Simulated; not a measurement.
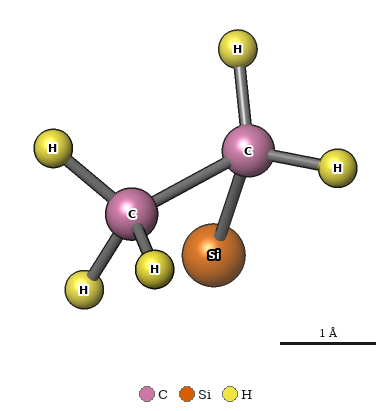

**Figure 1.** The structure (ball-and-stick view, seen at a tilt).

## Single-point calculation of C2H5Si (charge +1)

The run: single-point calculation of C2H5Si, charge +1. Method and program: RKS PBE-D4/def2-TZVPP.

The geometry comes from this level: PBE0-D4/def2-TZVP.

The input
```yaml
crystal:
  periodic: [false, false, false]
  atoms:
    - {symbol: C, position_ang: [-0.293979, 0.637342, -0.099666]}
    - {symbol: C, position_ang: [0.598868, -0.582321, 0.184662]}
    - {symbol: Si, position_ang: [-0.895794, -1.543856, -0.214115]}
    - {symbol: H, position_ang: [-1.372784, 0.361461, -0.398349]}
    - {symbol: H, position_ang: [0.030053, 1.215436, -0.963892]}
    - {symbol: H, position_ang: [-0.463491, 1.260097, 0.777554]}
    - {symbol: H, position_ang: [1.441440, -0.696138, -0.500468]}
    - {symbol: H, position_ang: [0.955687, -0.652017, 1.214273]}
basis:
  gaussian: {orbitals: def2-TZVPP}
total_charge: 1
hamiltonian: {xc: pbe, dispersion: d4}
```

Run on 2 threads of Arm Neoverse V1, 23 GiB of memory available, shared host.

Run as:
```bash
dft run in.yaml --threads 2 --pin off --events-out ev --progress --plain --max-ram 4352MiB
```

What the program printed
```
Functional definition: PBE
  name "PBE"
  cite "Perdew, Burke & Ernzerhof, Phys. Rev. Lett. 77, 3865 (1996) doi:10.1103/PhysRevLett.77.3865"
  parent pbe
  parameter kappa = 0.804
  parameter beta = 0.06672455060314922
  exchange = pbe_x(kappa = kappa, mu = beta*pi^2/3)
  correlation = pbe_c(beta = beta)
943 factors; their error is unknown
mean field evaluation 1: about -9991.6493 eV, gradient 1.0e2 eV
mean field evaluation 2: about -9853.6662 eV, gradient 2.0e2 eV
mean field evaluation 4: about -10016.8117 eV, gradient 1.9e1 eV
mean field evaluation 8: about -10017.8571 eV, gradient 8.9e-2 eV
mean field evaluation 16: about -10017.8247 eV, gradient 2.1e-5 eV
mean field -10017.82473588 eV, -368.1482687180 hartree, gradient 2.1e-5 eV, S^2 0.000000; 0 other end points of the search recorded, 0 dependent functions left out
reference -10017.82477061 eV, -368.1482699946 hartree; 15, 15 occupied and 159, 159 virtual orbitals, 943 factors
Total energy: -10017.93856460 eV, -368.1524518464 hartree
```

Key numbers

```csv
quantity,value
outcome,converged
total energy,−10017.9386 eV
mean-field energy,−10017.8248 eV
dispersion energy,−0.1138 eV
SCF solution under orbital rotations,stable
wall time,1.6 s (CPU time 2.9 s)
peak memory,0.17 GiB
```
